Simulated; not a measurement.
## One crystal, many levels of theory: HfS2 (layers cut from the bulk crystal)

Wanted: a ladder of band gaps for HfS2 (layers cut from the bulk crystal), cheapest first.

Program: an electronic-structure code. Level of theory: density functionals, hybrids and G0W0, plane waves, PAW. Results are calculated unless marked as measured.

### 1. Set-up

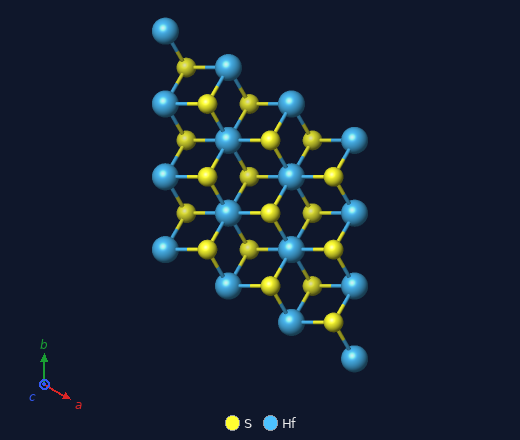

Start, viewed from above; sulfur yellow, hafnium blue. 3×3×1 cells are drawn. Some periodic images of atoms are drawn too.

The cell holds 3 atoms: 2 S and 1 Hf. Cell: a = 3.623 Å, b = 3.623 Å, c = 29.000 Å, α = 90.0°, β = 90.0°, γ = 120.0°. It derives from HfS2. Vacuum lies along c.

Structure file:

```cif
data_structure
_symmetry_space_group_name_H-M 'P 1'
_symmetry_Int_Tables_number 1
_cell_length_a 3.6231
_cell_length_b 3.6231
_cell_length_c 29.0000
_cell_angle_alpha 90.000
_cell_angle_beta 90.000
_cell_angle_gamma 120.000
_cell_volume 329.67
loop_
_atom_site_label
_atom_site_type_symbol
_atom_site_fract_x
_atom_site_fract_y
_atom_site_fract_z
_atom_site_occupancy
S1 S 0.33333 0.66667 0.44990 1
Hf2 Hf 0.00000 0.00000 0.50000 1
S3 S 0.66667 0.33333 0.55010 1
```

The structure was relaxed with PBE-D3(BJ). At the settings of the band run the largest force is still 0.07 eV/Å. The runs that relaxed it are not among those shown. Spin-orbit coupling is left out unless a step names it. The Coulomb interaction is cut off across the vacuum.

### 2. PBE on the 6×6×1 mesh

The cheap functional maps the bands first; the places of the edges decide which points the dearer methods must see.

This step: DFT, PBE, plane waves, PAW; PAW set soft_1.

Contents of input.yaml:

```yaml
crystal:
  lattice:
    - [3.6230536076, 0.0, 0.0]
    - [-1.8115268038, 3.1376564635, 0.0]
    - [0.0, 0.0, 29.0]
  atoms:
    - { symbol: S, position: [0.3333333333, 0.6666666667, 0.4498966028] }
    - { symbol: Hf, position: [0.0, 0.0, 0.5] }
    - { symbol: S, position: [0.6666666667, 0.3333333333, 0.5501033972] }
  periodic: [true, true, false]
kpoints:
  mp_grid: { grid: [6, 6, 1] }
  band_path:
    path:
      - [0, 0, 0]
      - [0.5, 0, 0]
      - [0.3333333333333, 0.3333333333333, 0]
      - [0, 0, 0]
    npoints: 10
hamiltonian:
  xc: pbe
  pseudopotentials: { kind: paw, paw: { folder: soft_1 } }
scf:
  occupations: { method: fermi_dirac, width: 0.02 }
  n_extra_bands: 5
output:
  eigenvalues: true
  forces: true
  stress: true
  write_density: true
  write_potential: true
  elf: true
  volumetric_format: npy
```

Command:

```console
$ dft run input.yaml --threads 4 --pin off --max-ram 17510MiB --backend cpu --events-out ev --progress --plain --runs-dir out
```

Numbers of over 12 decimals in the logs are rounded to 6 here.

What it wrote:

```text
scf.n_extra_bands = 5 over 19 filled bands (N_el = 38.0): the run solves 24 bands
Engine: dft, aarch64-unknown-linux-gnu
Pseudopotentials: kind: paw
Pseudopotential: S, paw, valence charge 6, recommended cutoff 420 eV (normal), soft_1/S.paw
Pseudopotential: Hf, paw, valence charge 26, recommended cutoff 420 eV (normal), soft_1/Hf.paw
Functional definition: PBE
  parameter kappa = 0.804
  parameter beta = 0.066725
  exchange = pbe_x(kappa = kappa, mu = beta*pi^2/3)
  correlation = pbe_c(beta = beta)
Crystal: 3 atoms, lattice volume = 329.669 Å³
Basis set: ecut = 420 eV, 6337 PW (Γ), exchange–correlation on 50×50×400 points (8 copies of the dense FFT grid, shifted against one another)
Bands: 24, of which v1, the nominal top of the filled ones, is band 19 counted from 1 (18 counted from 0)
Symmetry: 12 space group operations
Space group: P-3m1 (ITA 164), of the structure as read, at distance tolerance 6.9e-5 Å
k-points: 7 of 36
Non-local potential: S, projectors of the file, l = 0: 2, l = 1: 2, l = 2: 1
Non-local potential: Hf, projectors of the file, l = 0: 3, l = 1: 2, l = 2: 2, l = 3: 3
PAW form: soft (Blöchl's): semilocal exchange-correlation on the pseudo side does not see the compensation charge
PAW one-centre angular grid: S, 110 points (default); XC on 64 Gauss nodes
PAW one-centre angular grid: Hf, 590 points (default); XC on 64 Gauss nodes
Initial density: superposition of atomic densities (neutral atoms: chi_scale 0, normalization atom)
Initial wavefunctions: pseudopotential atomic-orbital guess
Functional: x = pbe(κ = 0.804, μ = 0.219515), c = pbe(β = 0.066725)
SCF iter   1: F=—  HF=-17531.937577 eV  |F-HF|=—  |Δ(HF+E_count)|=         —  Δρ=2.41e-2  dr2=3.10e0  ethr=3.10e-3  ⟨swp⟩=16.1  Hψ=1411  notcnv=0
preconditioner: auto → none  [insulator: Δε(μ)=2.187 eV  Ē_g=12.020 eV  σ=0.020 eV  W_gap=1.00  n_scr=16 (ndim 8)  ℏωp=11.2 eV  f_vac=0.769  D(μ)=0.00/eV (n_scr^D=0)  ε∞_Penn≈1.9]
SCF iter   2: F=—  HF=-17531.270056 eV  |F-HF|=—  |Δ(HF+E_count)|=   6.68e-1  Δρ=1.31e-2  dr2=1.16e0  ethr=3.10e-3  ⟨swp⟩=4.0  Hψ=458  notcnv=0  defer=7
SCF iter   3: F=—  HF=-17531.074970 eV  |F-HF|=—  |Δ(HF+E_count)|=   1.95e-1  Δρ=6.41e-3  dr2=2.62e-1  ethr=3.06e-3  ⟨swp⟩=4.6  Hψ=416  notcnv=0  defer=7
SCF iter   4: F=—  HF=-17531.030607 eV  |F-HF|=—  |Δ(HF+E_count)|=   4.44e-2  Δρ=3.20e-3  dr2=2.78e-2  ethr=6.89e-4  ⟨swp⟩=3.3  Hψ=338  notcnv=0  defer=7
SCF iter   5: F=—  HF=-17531.033317 eV  |F-HF|=—  |Δ(HF+E_count)|=   2.71e-3  Δρ=8.93e-4  dr2=1.63e-3  ethr=7.32e-5  ⟨swp⟩=4.0  Hψ=412  notcnv=0  defer=7
SCF iter   6: F=—  HF=-17531.032674 eV  |F-HF|=—  |Δ(HF+E_count)|=   6.43e-4  Δρ=3.01e-4  dr2=4.82e-4  ethr=4.28e-6  ⟨swp⟩=2.6  Hψ=319  notcnv=0  defer=7
SCF iter   7: F=—  HF=-17531.032573 eV  |F-HF|=—  |Δ(HF+E_count)|=   1.01e-4  Δρ=4.11e-5  dr2=5.85e-6  ethr=1.27e-6  ⟨swp⟩=3.0  Hψ=350  notcnv=0  defer=7
SCF iter   8: F=—  HF=-17531.032623 eV  |F-HF|=—  |Δ(HF+E_count)|=   5.00e-5  Δρ=1.05e-5  dr2=3.63e-7  ethr=1.54e-8  ⟨swp⟩=3.4  Hψ=405  notcnv=0  defer=6
SCF iter   9: F=—  HF=-17531.032623 eV  |F-HF|=—  |Δ(HF+E_count)|=   9.09e-8  Δρ=7.13e-6  dr2=4.20e-7  ethr=2.63e-10  ⟨swp⟩=27.0  Hψ=2097  notcnv=0
SCF iter  10: F=-17531.032623 eV  HF=-17531.032623 eV  |F-HF|=1.27e-9  |Δ(HF+E_count)|=   8.74e-8  Δρ=5.25e-7  dr2=1.12e-9  ethr=2.63e-10  ⟨swp⟩=11.7  Hψ=1656  notcnv=0
SCF 1 converged in 10 iterations: F = -17531.032623 eV  dr2 = 1.12e-9
[...]
NSCF: frozen V_eff on 31 k-points
WARN: The input density's exchange-correlation potential varies sharply where the density is thin. Do not read a vacuum level from v_tot or v_xc, or from such a field of the output density. On a cell that repeats whose density bears no net charge and no dipole along the vacuum's axis use v_es (v_loc + v_h of the components); under efield.dipole_correction with no amplitude use v_es + v_field, which holds any external [...]
SCF converged after 10 iterations
Free energy (F): -17531.032623 eV
Harris-Foulkes:  -17531.032623 eV  (|F-HF|=1.27e-9)
Internal energy: -17531.032623 eV  (E = F + TS)
E sigma→0 (E₀):  -17531.032623 eV
Fermi energy:    -5.736758 eV
--- Per-component energies (eV) ---
  E_band       = -790.109247
  E_kinetic    = 615.928056
  E_local      = -78347.938553  (includes V_loc(G=0)·N_el)
  E_nonlocal   = 130.046555
  E_hartree    = 38655.011392
  E_xc         = -443.776919
  E_vxc        = -419.365345  (∫ρ·V_xc dr)
  E_paw        = -8914.797872  (= ΣΔE_a)
  E_vpaw       = -78.808834  (= ΣTr[D̂ρ^β])
  E_aug_tail   = 0.000081  (compensation charges beyond the density's cutoff)
  E_ewald      = 30774.494638
  E_smearing   = -0.000000  (= −TS)
  E_closure    = -0.000000  (closes the sum)
  Σ components = -17531.032623   (vs F -17531.032623, Δ=0.00e0)
--- Forces (eV/Å), atoms counted from 1 ---
  atom   1  S     -0.00000000    -0.00000000    -0.06809637
  atom   2  Hf    -0.00000000    -0.00000000     0.00000000
  atom   3  S     -0.00000000     0.00000000     0.06809637
  max |Σ_I F_I| component: 1.85e-17 eV/Å
--- 2D stress c σ (N/m, compression-positive) ---
        1.031413       0.000000       0.000000
        0.000000       1.031413       0.000000
        0.000000       0.000000       0.000000
  P = ½ c Tr σ = 1.0314 N/m
--- Band table (eV; the first three rows and the last of 7) ---
  k-point 0: bands = [... 15 lower, -8.9669, -7.2543, -6.3431, -6.3431, -4.2921, -4.2921, -3.5772, -1.0358, ... 1 higher]
  k-point 1: bands = [... 15 lower, -8.8209, -7.8629, -6.9300, -6.8542, -4.4299, -3.5168, -3.0534, -1.4632, ... 1 higher]
  k-point 2: bands = [... 15 lower, -8.8874, -8.7050, -7.3870, -7.2489, -4.9391, -2.6043, -2.3754, -0.6305, ... 1 higher]
  k-point 6: bands = [... 15 lower, -9.7974, -8.2327, -8.2327, -8.1520, -3.5385, -2.7310, -2.7310, -0.4134, ... 1 higher]
```

The job ended after 2.6 s (4 threads of Arm Neoverse V2, shared host; peak memory 0.58 GiB).

Numbers from this step:

- filled bands: 19
- gap: 1.221 eV
- valence top at: Γ
- conduction bottom at: M
- least direct gap: 2.051 eV
- cell height: 29.00 Å
- thickness between outer atoms: 2.906 Å
- ionisation potential (top face): 6.343 eV
- electron affinity (top face): 5.122 eV

The gap is indirect, with the least direct gap 0.83 eV higher.

### 3. PBE+SOC on the 6×6×1 mesh

Spin-orbit coupling can split or shift the edges; a non-collinear run measures by how much.

This step: DFT, PBE with spin-orbit coupling, plane waves, PAW; PAW set soft_1.

input.yaml, the sections that differ from step 2:

```yaml
kpoints:
  mp_grid: { grid: [6, 6, 1] }
  band_path:
    path: [[0.0, 0.0, 0.0], [0.5, 0.0, 0.0], [0.3333333333, 0.3333333333, 0.0]]
    npoints: 1
hamiltonian:
  xc: pbe
  pseudopotentials: { kind: paw_fr, paw: { folder: soft_1 } }
scf:
  occupations: { method: fermi_dirac, width: 0.02 }
  n_extra_bands: 10
magnetization:
  noncollinear: true
  spin_orbit: true
# crystal, output: as in step 2
```

What it wrote:

```text
[...]
non-collinear run that drives no moment, with spin-orbit: no starting moment large enough to seed its density (crystal.atoms[].spin), no starting occupations that ask for one, no magnetisation constraint and no magnetic field, so the semilocal B_xc is pinned to zero
Crystal: 3 atoms, lattice volume = 329.669 Å³
Basis set: ecut = 420 eV, 6337 PW (Γ), exchange–correlation on 50×50×400 points (8 copies of the dense FFT grid, shifted against one another)
Bands: 48, of which v1, the nominal top of the filled ones, is band 38 counted from 1 (37 counted from 0)
Symmetry: 12 space group operations + 12 with time reversal
[...]
k-points: 7 of 36
Projection manifold: j_resolved (fully-relativistic pseudo-atomic orbitals)
[...]
Fermi energy:    -5.706969 eV
[...]
--- Forces (eV/Å), atoms counted from 1 ---
  atom   1  S     -0.00000000    -0.00000000    -0.05553407
  atom   2  Hf     0.00000000     0.00000000     0.00000000
  atom   3  S     -0.00000000     0.00000000     0.05553407
  max |Σ_I F_I| component: 9.25e-18 eV/Å
--- 2D stress c σ (N/m, compression-positive) ---
        0.936589       0.000000       0.000000
       -0.000000       0.936589       0.000000
        0.000000       0.000000       0.000000
  P = ½ c Tr σ = 0.9366 N/m
--- Band table (eV; the first three rows and the last of 7) ---
  k-point 0: bands = [... 34 lower, -6.4093, -6.4093, -6.2755, -6.2755, -4.3147, -4.3147, -4.2811, -4.2811, ... 6 higher]
  k-point 1: bands = [... 34 lower, -6.9628, -6.9628, -6.8178, -6.8178, -4.4279, -4.4279, -3.5316, -3.5316, ... 6 higher]
  k-point 2: bands = [... 34 lower, -7.4224, -7.4224, -7.2126, -7.2126, -4.9329, -4.9329, -2.6433, -2.6433, ... 6 higher]
  k-point 6: bands = [... 34 lower, -8.2242, -8.2242, -8.1211, -8.1211, -3.5437, -3.5437, -2.8381, -2.8381, ... 6 higher]
[key lines of the parts left out:]
SCF converged after 9 iterations
Magnetization: |M| = 0.0000 μB,  M = (+0.0000, +0.0000, +0.0000) μB
Free energy (F): -17549.687251 eV
```

Run time: 10 s. Hardware: 4 threads; peak memory 1.3 GiB; 38 s of CPU time.

Numbers from this step:

- gap: 1.159 eV
- valence top at: Γ
- conduction bottom at: M
- least direct gap: 1.961 eV
- cell height: 29.00 Å
- thickness between outer atoms: 2.906 Å
- ionisation potential (top face): 6.275 eV
- electron affinity (top face): 5.116 eV

The gap stands −0.06 eV against PBE.

### 4. HSE06 on the 6×6×1 mesh

HSE06 mixes in a quarter of exact exchange at short range. Exchange couples all pairs of k points, which makes a full band path dear, so levels are read on the mesh and at chosen points.

This step: DFT, HSE06, plane waves, PAW; PAW set soft_1.

input.yaml, the sections that differ from step 3:

```yaml
hamiltonian:
  xc: hse06
  pseudopotentials: { kind: paw, paw: { folder: soft_1 } }
scf:
  occupations: { method: fixed }
  n_extra_bands: 5
output:
  eigenvalues: true
# crystal, kpoints: as in step 3
# magnetization: removed
```

What it wrote:

```text
[...]
davidson cushion auto → on  (no smearing: the cushion is to keep the highest requested band from converging to the state above it; pin scf.eigensolver.cushion to override)
Crystal: 3 atoms, lattice volume = 329.669 Å³
Basis set: ecut = 420 eV, 6337 PW (Γ)
Bands: 24, of which v1, the nominal top of the filled ones, is band 19 counted from 1 (18 counted from 0)
[... 1 set-up line as in the run before ...]
[...]
k-points: 7 of 36
[...]
k-point 0: bands = [... 15 lower, -9.8895, -7.9737, -6.9936, -6.9936, -3.9795, -3.9795, -3.1797, -0.7689, ... 1 higher]
  k-point 1: bands = [... 15 lower, -9.7385, -8.6127, -7.6026, -7.5517, -4.1531, -3.1514, -2.6451, -1.1226, ... 1 higher]
  k-point 2: bands = [... 15 lower, -9.7823, -9.6137, -8.1512, -7.9925, -4.7207, -2.1197, -1.8939, -0.2455, ... 1 higher]
  k-point 6: bands = [... 15 lower, -10.8078, -9.0860, -9.0860, -9.0386, -3.1514, -2.2879, -2.2879, 0.0199, ... 1 higher]
  the weakly bound empty levels are not read free of the cell's end (exact_exchange)
[key lines of the parts left out:]
Free energy (F): -17532.677998 eV
Fermi energy:    -6.993614 eV
```

Wall time 39 s (4 threads); peak memory 4.1 GiB; 2.4 min of CPU time.

Numbers from this step:

```yaml
gap: 2.060 eV
valence_top_at: Γ
conduction_bottom_at: M
least_direct_gap: 3.014 eV
ionisation_potential_top_face: 6.994 eV
electron_affinity_top_face: 4.934 eV
```

The gap stands +0.84 eV against PBE.

### 5. G0W0@PBE, 6×6×1 mesh, 264 empty bands, screening to 50 eV, PAW set soft_1 files

Now the one-shot GW correction: screening in the RPA, then the self-energy of the levels asked for. This step takes PAW set soft_1 files.

This step: G0W0 on PBE, plane waves, PAW; PAW set soft_1.

Edit input.yaml of step 4 so:

```diff
@@ -12,7 +12,4 @@
   mp_grid: { grid: [6, 6, 1] }
-  band_path:
-    path: [[0.0, 0.0, 0.0], [0.5, 0.0, 0.0], [0.3333333333, 0.3333333333, 0.0]]
-    npoints: 1
 hamiltonian:
-  xc: hse06
+  xc: pbe
   pseudopotentials: { kind: paw, paw: { folder: soft_1 } }
@@ -20,4 +17,8 @@
   occupations: { method: fixed }
-  n_extra_bands: 5
-output:
-  eigenvalues: true
+  convergence: { dr2_threshold: 1.0e-10 }
+gw:
+  n_empty_bands: 264
+  ecut_chi: 50.0
+  qp_bands: [v2, c2]
+  qp_kpoints: band_edges
+  screening: { model: contour_deformation }
```

What it wrote:

```text
[...]
Crystal: 3 atoms, lattice volume = 329.669 Å³
Basis set: ecut = 420 eV, 6337 PW (Γ)
Bands: 23, of which v1, the nominal top of the filled ones, is band 19 counted from 1 (18 counted from 0)
[... 1 set-up line as in the run before ...]
[...]
k-points: 7 of 36
[...]
1    21     -3.5168   -11.2150    -4.4024   -16.5166  0.7230    -2.5790    -2.6176  root
[...]
6    18     -8.2326   -18.3705     2.7847   -15.1564  0.6833    -8.6704    -8.6620  root
     6    19     -8.1520   -18.1466     2.8783   -14.7260  0.7011    -8.7069    -8.6943  root
     6    20     -3.5384   -10.2879    -4.6562   -15.8169  0.7303    -2.6281    -2.6656  root
     6    21     -2.7309   -10.9506    -4.7054   -16.5585  0.7062    -1.7935    -1.8284  root
[key lines of the parts left out:]
SCF converged after 12 iterations
Free energy (F): -17531.032644 eV
Fermi energy:    -6.343030 eV
```

Run time: 48 s. Hardware: 4 threads; peak memory 1.6 GiB; 3.1 min of CPU time.

Numbers from this step:

| Property | Result |
| --- | --- |
| bands summed | 283 |
| plane waves in the screening matrix | 249 |
| G0W0 gap on the mesh | 2.331 eV |
| k of the valence top | 0, 0, 0 |
| k of the conduction bottom | 0, -0.5, 0 |
| starting gap on the mesh | 1.221 eV |
| least direct G0W0 gap on the computed points | 3.284 eV |

The gap on the mesh goes from 1.22 eV to 2.33 eV, a correction of +1.11 eV. Between the two edge states, bare exchange in place of the xc potential would open the gap by 6.60 eV, and correlation takes back 5.49 eV.

### 6. The ladder

Times are wall times on 4 threads of Arm Neoverse V2, shared host, good to a factor of about two. G0W0 rows are gaps on the mesh, lowered by the amount that the mesh misses the start's edges, a rough step that assumes the same correction there, and left as they are where G0W0 moved an edge. Each GW time includes its own self-consistent start, and the row with a band path holds that path's cost.

| level | mesh | empty bands, cutoff | gap (eV) | least direct gap (eV) | time |
| --- | --- | --- | --- | --- | --- |
| PBE | 6×6×1 | - | 1.22 | 2.05 | 2.6 s |
| PBE+SOC | 6×6×1 | - | 1.16 | 1.96 | 10 s |
| HSE06 | 6×6×1 | - | 2.06 | 3.01 | 39 s |
| G0W0@PBE | 6×6×1 | 264, 50 eV | 2.33 | - | 48 s |

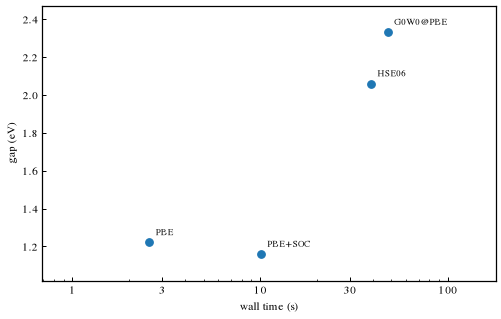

Gap against wall time for each level.

### 7. Outcome

* PBE: 1.22 eV
* PBE+SOC: 1.16 eV
* HSE06: 2.06 eV
* G0W0@PBE: 2.33 eV (283 bands)
* how G0W0 is read: gap on the mesh, lowered by the amount that the mesh misses the start's edges, a rough step that assumes the same correction there
* known limits: not at the basis limit; coarse mesh for a sheet; no spin-orbit coupling

**Reading.** No functional comes within 0.25 eV of G0W0@PBE. Of the functionals, HSE06 lies nearest G0W0@PBE (−0.27 eV). Spin-orbit coupling changes the PBE gap by −0.06 eV; only rows marked SOC hold it. Bands and cutoff are finite, so the gap is not at the basis limit. The miss can reach some tenths of an eV and take either sign; the mesh is an error of its own. The mesh in the plane is coarse for a sheet; gap and any exciton binding can still move on denser ones.

[Paths, hosts, dates, memory and timing lines, banners, echoed tables and standing remarks are left out of the program output.]

[Logs are printed without paths, hosts, clocks, repeated set-up lines and the standing remarks that a program may print on its own settings, such as how far it seeks lower states.]

[Runs of the session that timed out or met a known fault of the program may be left out.]

[Cells called generated may have been cut or substituted from an entry of the Crystallography Open Database or the Materials Project.]

[Hosts, paths, dates, database ids (printed as entryN), source tags and the programs' standing remarks are cut or masked in the printed files.]
